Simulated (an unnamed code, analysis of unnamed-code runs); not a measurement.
# Migration in CsCaF3 (Pm-3m): V_F hop (3.2 Å), charge +1, part 2 of 3

Wanted: path and barrier of a jump of F in CsCaF3 (Pm-3m) at charge +1. The case: V_F hop (3.2 Å), in a cell of 60 host atoms with 1 F taken out.

unnamed code; plane-wave PAW DFT, PBEsol; nudged elastic band between two relaxed defect structures at fixed charge in a uniform background.

So far: Set-up; Relaxation of the start point, charge +1; Relaxation of the end point, charge +1.

## Step 4: Nudged elastic band, charge +1

5 movable images are laid between the ends on a pair-potential path, which keeps atoms from colliding in the first guess. Each image feels the true force across the path and a spring force along it. The highest image is set to climb to the top of the path.

This step: plane-wave PAW DFT, PBEsol; nudged elastic band between two relaxed defect structures at fixed charge in a uniform background.

qp1.neb/input.yaml reads:

```yaml
crystal:
  lattice:
    - [8.98746481, 4.4937324, 0.0]
    - [-8.98746481, 8.98746481, 0.0]
    - [0.0, 0.0, 8.98746481]
  atoms:
    - { symbol: Cs, position: [0.00019227, 0.00347788, -0.00308049] }
    - { symbol: Cs, position: [0.32969043, 0.33228475, -0.00362176] }
    - { symbol: Cs, position: [0.66685736, 0.16367232, -0.0030644] }
    - { symbol: Ca, position: [0.000114, 0.25134766, 0.25000566] }
    - { symbol: Ca, position: [0.33351673, 0.08355114, 0.25000004] }
    - { symbol: Ca, position: [0.65444495, 0.40518269, 0.25002388] }
    - { symbol: F, position: [0.16548035, 0.16628312, 0.25003421] }
    - { symbol: F, position: [0.50152136, 0.00079912, 0.2499726] }
    - { symbol: F, position: [0.84107057, 0.34746323, 0.25000593] }
    - { symbol: F, position: [0.17305027, 0.41475255, 0.24999115] }
    - { symbol: F, position: [0.49749652, 0.24790596, 0.2500209] }
    - { symbol: F, position: [0.83348705, 0.08358237, 0.24999753] }
    - { symbol: F, position: [-0.00102864, 0.25040109, 1.45e-05] }
    - { symbol: F, position: [0.33345466, 0.08355291, -0.00010192] }
    - { symbol: F, position: [0.67662842, 0.42713927, 0.00524155] }
    - { symbol: Cs, position: [0.00013808, 0.0034964, 0.50303812] }
    - { symbol: Cs, position: [0.32963937, 0.33226611, 0.50358908] }
    - { symbol: Cs, position: [0.66690256, 0.16361297, 0.50304225] }
    - { symbol: Ca, position: [-0.00098854, 0.24968971, 0.75002498] }
    - { symbol: Ca, position: [0.33350779, 0.08355271, 0.74997398] }
    - { symbol: Ca, position: [0.66801141, 0.41820048, 0.74999562] }
    - { symbol: F, position: [0.16634333, 0.166941, 0.74998796] }
    - { symbol: F, position: [0.50068425, 0.00017252, 0.75001862] }
    - { symbol: F, position: [0.83265986, 0.33327811, 0.75000798] }
    - { symbol: F, position: [0.1662081, 0.41680517, 0.75005056] }
    - { symbol: F, position: [0.50131445, 0.25137587, 0.74997246] }
    - { symbol: F, position: [0.83351091, 0.08355244, 0.75003414] }
    - { symbol: F, position: [-0.00105194, 0.25041402, 0.50001232] }
    - { symbol: F, position: [0.33352527, 0.08354613, 0.50007544] }
    - { symbol: F, position: [0.67660005, 0.42714266, 0.4947677] }
    - { symbol: Cs, position: [0.00612523, 0.49734177, -0.00857032] }
    - { symbol: Cs, position: [0.33739386, 0.83482901, -0.00364049] }
    - { symbol: Cs, position: [0.66094788, 0.66980058, -0.00855462] }
    - { symbol: Ca, position: [0.01258305, 0.76192311, 0.25002155] }
    - { symbol: Ca, position: [0.33351272, 0.58355154, 0.25000284] }
    - { symbol: Ca, position: [0.66691865, 0.91577697, 0.24999703] }
    - { symbol: F, position: [0.15140561, 0.65646118, 0.2499984] }
    - { symbol: F, position: [0.51561911, 0.51063972, 0.2499494] }
    - { symbol: F, position: [0.82602797, 0.81972871, 0.2500088] }
    - { symbol: F, position: [0.16956781, 0.91918357, 0.25005268] }
    - { symbol: F, position: [0.49399649, 0.75235193, 0.25003632] }
    - { symbol: F, position: [-0.00964898, 0.73989801, 0.00524983] }
    - { symbol: F, position: [0.33353738, 0.58359006, 0.00010725] }
    - { symbol: F, position: [0.66806144, 0.91668835, 5.8e-07] }
    - { symbol: Cs, position: [0.00615972, 0.49729875, 0.50860444] }
    - { symbol: Cs, position: [0.33739396, 0.83481841, 0.50361306] }
    - { symbol: Cs, position: [0.66088954, 0.66981577, 0.50859652] }
    - { symbol: Ca, position: [-0.00098915, 0.74888598, 0.74999825] }
    - { symbol: Ca, position: [0.33353183, 0.58354678, 0.75001162] }
    - { symbol: Ca, position: [0.66801855, 0.9174205, 0.75001081] }
    - { symbol: F, position: [0.1672257, 0.66724449, 0.74996688] }
    - { symbol: F, position: [0.49982909, 0.49986384, 0.74999431] }
    - { symbol: F, position: [0.83438913, 0.83383216, 0.74998563] }
    - { symbol: F, position: [0.16569949, 0.91571698, 0.74995077] }
    - { symbol: F, position: [0.50083678, 0.75029365, 0.75001591] }
    - { symbol: F, position: [0.83352369, 0.58354696, 0.74998553] }
    - { symbol: F, position: [-0.00967459, 0.73990082, 0.49475737] }
    - { symbol: F, position: [0.33351044, 0.58351988, 0.49991028] }
    - { symbol: F, position: [0.668092, 0.91673339, 0.50000707] }
total_charge: 1
basis:
  ecutwfc: 420
  xc_grid: 2
hamiltonian:
  xc: pbesol
kpoints:
  mp_grid: { grid: [1, 1, 1], shift: [0.25, 0.25, 0.25] }
scf:
  occupations: { method: fixed }
  max_iter: 100
output:
  forces: true
neb:
  images: 5
  f_tol: 0.04
  climbing: true
  initial_path: idpp
  max_iterations: 45
  order_check: false
  final_atoms:
    - { symbol: Cs, position: [-7.595e-05, 0.00033906, 0.00011499] }
    - { symbol: Cs, position: [0.32821251, 0.3272328, -0.00859189] }
[... 3 atom lines left out ...]
    - { symbol: Ca, position: [0.68190606, 0.40986014, 0.24999264] }
[... 2 atom lines left out ...]
    - { symbol: F, position: [0.84683717, 0.33831778, 0.24999609] }
[... 1 atom line left out ...]
    - { symbol: F, position: [0.49687897, 0.25822469, 0.24998539] }
[... 3 atom lines left out ...]
    - { symbol: F, position: [0.65874567, 0.42134442, 0.00511876] }
[... 14 atom lines left out ...]
    - { symbol: F, position: [0.65875866, 0.42133179, 0.49487918] }
[... 2 atom lines left out ...]
    - { symbol: Cs, position: [0.67150099, 0.67342301, -0.00856796] }
    - { symbol: Ca, position: [-0.00641011, 0.7515205, 0.25000197] }
    - { symbol: Ca, position: [0.31779786, 0.59083342, 0.25000523] }
[... 2 atom lines left out ...]
    - { symbol: F, position: [0.81395909, 0.58601727, 0.25001631] }
    - { symbol: F, position: [0.83242788, 0.83645222, 0.25000647] }
[... 1 atom line left out ...]
    - { symbol: F, position: [0.50289645, 0.74247411, 0.25003106] }
[... 5 atom lines left out ...]
    - { symbol: Cs, position: [0.67148292, 0.67340638, 0.50858191] }
[... 11 atom lines left out ...]
    - { symbol: F, position: [0.66454895, 0.9167584, 0.50000905] }
```

Started as:

```
$ dft run input.yaml --threads 32 --pin off --max-ram 84787MiB --backend cuda --events-out ev --progress --plain --runs-dir out --max-vram 78GiB
```

Numbers of over 12 decimals in the logs are rounded to 6 here.

The log of the run:

```text
Warning: neb: disabling space-group detection — the band's intermediate images generally break the endpoint symmetry, so the full k-mesh is solved, and no spatial operation symmetrises the density, ex [...]
[...]
Crystal: 59 atoms, lattice volume = 1088.937 Å³
Basis set: ecut = 420 eV, 21293 PW (Γ), exchange–correlation on 144×180×128 points (8 copies of the dense FFT grid, shifted against one another)
Bands: 295, of which v1, the nominal top of the filled ones, is band 236 counted from 1 (235 counted from 0)
[...]
SCF iter   1: F=—  HF=-116682.773146 eV  |F-HF|=—  |Δ(HF+E_count)|=         —  Δρ=6.40e-3  dr2=3.48e-1  ethr=1.77e-3  ⟨swp⟩=6.0  Hψ=879  notcnv=0  defer=57
[...]
SCF iter   2: F=—  HF=-116682.703193 eV  |F-HF|=—  |Δ(HF+E_count)|=   7.00e-2  Δρ=1.71e-3  dr2=4.06e-2  ethr=7.37e-5  ⟨swp⟩=4.0  Hψ=541  notcnv=0  defer=57
[...]
SCF iter   9: F=-116682.709106 eV  HF=-116682.709106 eV  |F-HF|=4.20e-8  |Δ(HF+E_count)|=   2.88e-7  Δρ=3.20e-6  dr2=6.59e-8  ethr=2.12e-11  ⟨swp⟩=4.0  Hψ=919  notcnv=0
SCF 1 converged in 9 iterations: F = -116682.709106 eV  dr2 = 6.59e-8
[...]
SCF 9 converged in 8 iterations: F = -116682.268979 eV  dr2 = 8.96e-8
[...]
SCF 11 converged in 8 iterations: F = -116682.285551 eV  dr2 = 7.68e-8
[...]
SCF 27 converged in 7 iterations: F = -116682.638681 eV  dr2 = 2.53e-8
[...]
SCF converged after 6 iterations
[...]
```

Run time: 12 s. Hardware: 1 × NVIDIA GB200 with 32 threads of Arm Neoverse V2, shared host; peak memory 2.2 GiB; 41 s of CPU time.

Images along the path:

```tsv
image	path (Å)	energy (eV)	F38: x, y, z (Å)
0	0.000	0.0000	0.045, 6.906, 2.246
1	0.534	0.0950	0.190, 7.312, 2.247
2	1.068	0.3510	0.500, 7.696, 2.248
3	1.606	0.4650	0.851, 8.069, 2.249
4	2.159	0.3410	1.232, 8.444, 2.248
5	2.711	0.0700	1.639, 8.774, 2.248
6	3.263	-0.0190	2.049, 8.925, 2.247
```

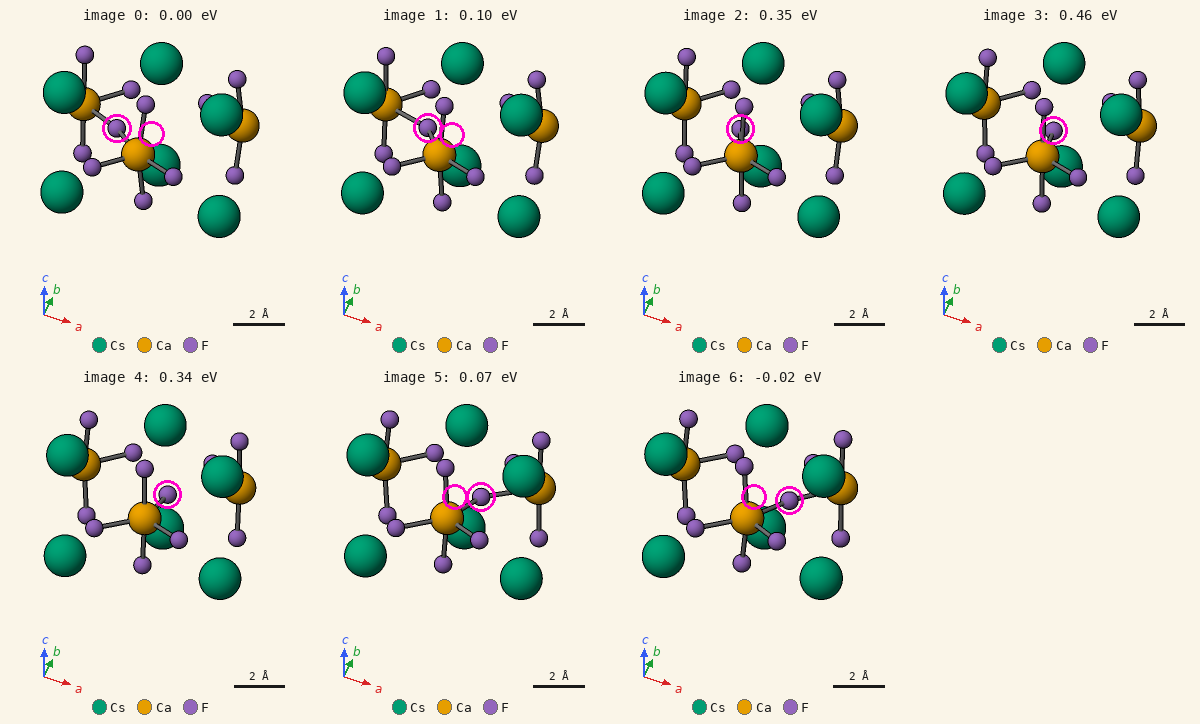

Images along the path; F38 is ringed. A ring with no atom in it marks the middle of the ideal hop.

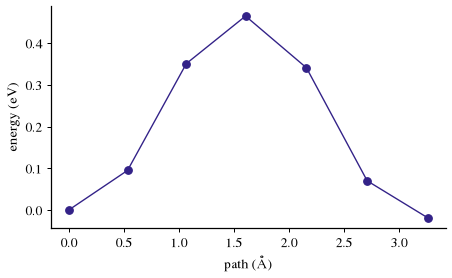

Energy along the path.

This step gave:

```yaml
free_energy: -116682.2439 eV
barrier_forward: 0.4652 eV
barrier_backward: 0.4845 eV
end_less_start: -0.01928 eV
hop_length: 2.844 Å
```

Track of the atom that was set to move:

```tsv
image	x (Å)	y (Å)	z (Å)	nearest neighbour	distance (Å)
0	0.045	6.906	2.246	Ca	2.219
1	0.19	7.312	2.247	Ca	2.208
2	0.5	7.696	2.248	Ca	2.147
3	0.851	8.069	2.249	Ca	2.121
4	1.232	8.444	2.248	Ca	2.144
5	1.639	8.774	2.248	Ca	2.202
6	2.049	8.925	2.247	Ca	2.212
```

The band met its tolerance of 0.04 eV/Å after 6 iterations, with image 3 on top (the start counts as 0). F38, which moves farthest between the ends, has 2 Ca at 2.22 to 2.30 Å nearest at the start and 1 Ca at 2.12 Å at the top.

## Step 5: Single point at the start point, PBEsol, denser k-mesh

Three single points on a mesh of more k-points (start, top, end) test the sampling. The start is shown; top and end are run alike.

This step: plane-wave PAW DFT, PBEsol; single point of a defect supercell on a structure of the PBEsol path.

qp1.start.mesh/input.yaml reads:

```yaml
crystal:
  lattice:
    - [8.98746481, 4.4937324, 0.0]
    - [-8.98746481, 8.98746481, 0.0]
    - [0.0, 0.0, 8.98746481]
  atoms:
    - { symbol: Cs, position: [0.00019227, 0.00347788, -0.00308049] }
    - { symbol: Cs, position: [0.32969043, 0.33228475, -0.00362176] }
[... 3 atom lines left out ...]
    - { symbol: Ca, position: [0.65444495, 0.40518269, 0.25002388] }
[... 2 atom lines left out ...]
    - { symbol: F, position: [0.84107057, 0.34746323, 0.25000593] }
[... 1 atom line left out ...]
    - { symbol: F, position: [0.49749652, 0.24790596, 0.2500209] }
[... 3 atom lines left out ...]
    - { symbol: F, position: [0.67662842, 0.42713927, 0.00524155] }
[... 14 atom lines left out ...]
    - { symbol: F, position: [0.67660005, 0.42714266, 0.4947677] }
[... 2 atom lines left out ...]
    - { symbol: Cs, position: [0.66094788, 0.66980058, -0.00855462] }
    - { symbol: Ca, position: [0.01258305, 0.76192311, 0.25002155] }
    - { symbol: Ca, position: [0.33351272, 0.58355154, 0.25000284] }
[... 2 atom lines left out ...]
    - { symbol: F, position: [0.51561911, 0.51063972, 0.2499494] }
    - { symbol: F, position: [0.82602797, 0.81972871, 0.2500088] }
[... 1 atom line left out ...]
    - { symbol: F, position: [0.49399649, 0.75235193, 0.25003632] }
[... 5 atom lines left out ...]
    - { symbol: Cs, position: [0.66088954, 0.66981577, 0.50859652] }
[... 11 atom lines left out ...]
    - { symbol: F, position: [0.668092, 0.91673339, 0.50000707] }
total_charge: 1
basis:
  ecutwfc: 420
  xc_grid: 2
hamiltonian:
  xc: pbesol
kpoints:
  mp_grid: { grid: [2, 2, 2], shift: [0.5, 0.5, 0.5] }
scf:
  occupations: { method: fixed }
  max_iter: 100
output:
  forces: true
  eigenvalues: true
checkpoint:
  write: "../qp1.start.mesh.run"
  compress: false
  write_wavefunctions: false
  write_every: 100000
```

The log of the run:

```text
[...]
Crystal: 59 atoms, lattice volume = 1088.937 Å³
Basis set: ecut = 420 eV, 21293 PW (Γ), exchange–correlation on 144×180×128 points (8 copies of the dense FFT grid, shifted against one another)
Bands: 295, of which v1, the nominal top of the filled ones, is band 236 counted from 1 (235 counted from 0)
[...]
SCF iter   1: F=—  HF=-116682.767588 eV  |F-HF|=—  |Δ(HF+E_count)|=         —  Δρ=6.42e-3  dr2=3.51e-1  ethr=1.77e-3  ⟨swp⟩=5.0  Hψ=3816  notcnv=0  defer=224
[...]
SCF iter   2: F=—  HF=-116682.696009 eV  |F-HF|=—  |Δ(HF+E_count)|=   7.16e-2  Δρ=1.74e-3  dr2=4.14e-2  ethr=7.43e-5  ⟨swp⟩=3.0  Hψ=2250  notcnv=0  defer=228
[...]
automatic band count: iteration 3 solves 273 bands in place of 295: the levels show a gap, and the empty bands left out lie too high to hold charge; the band table lists the bands solved (type scf.n_e [...]
[...]
SCF iter   7: F=—  HF=-116682.701793 eV  |F-HF|=—  |Δ(HF+E_count)|=   6.11e-5  Δρ=1.31e-5  dr2=2.10e-6  ethr=5.56e-9  ⟨swp⟩=2.0  Hψ=2044  notcnv=0  defer=140
SCF iter   8: F=—  HF=-116682.701799 eV  |F-HF|=—  |Δ(HF+E_count)|=   5.59e-6  Δρ=3.62e-6  dr2=1.49e-7  ethr=4.44e-10  ⟨swp⟩=2.0  Hψ=1922  notcnv=0  defer=140
[...]
SCF 1 converged in 9 iterations: F = -116682.701799 eV  dr2 = 6.59e-8
[...]
SCF converged after 9 iterations
[...]
```

The job ended after 2.1 s (1 × NVIDIA GB200 with 32 threads; peak memory 1.3 GiB; 5.5 s of CPU time).

This step gave:

- free energy: -116682.7018 eV

## Step 6: Barrier from single points, PBEsol, denser k-mesh

Analysis of the runs above: barrier from PBEsol single points on the PBEsol path.

It gives:

```yaml
barrier_forward: 0.4645 eV
barrier_backward: 0.4833 eV
end_less_start: -0.01881 eV
```

This gives 0.464 eV against the band's 0.465 eV (backward 0.483 against 0.484 eV). This mesh holds only the band's own point and its sign variants, so it tests the average over those and no finer sampling.

[end of part 2 of 3]

[Logs are printed without paths, hosts, clocks, repeated set-up lines and the standing remarks that a program may print on its own settings, such as how far it seeks lower states.]

[Hosts, paths, dates, database ids (printed as entryN), source tags and the programs' standing remarks are cut or masked in the printed files.]
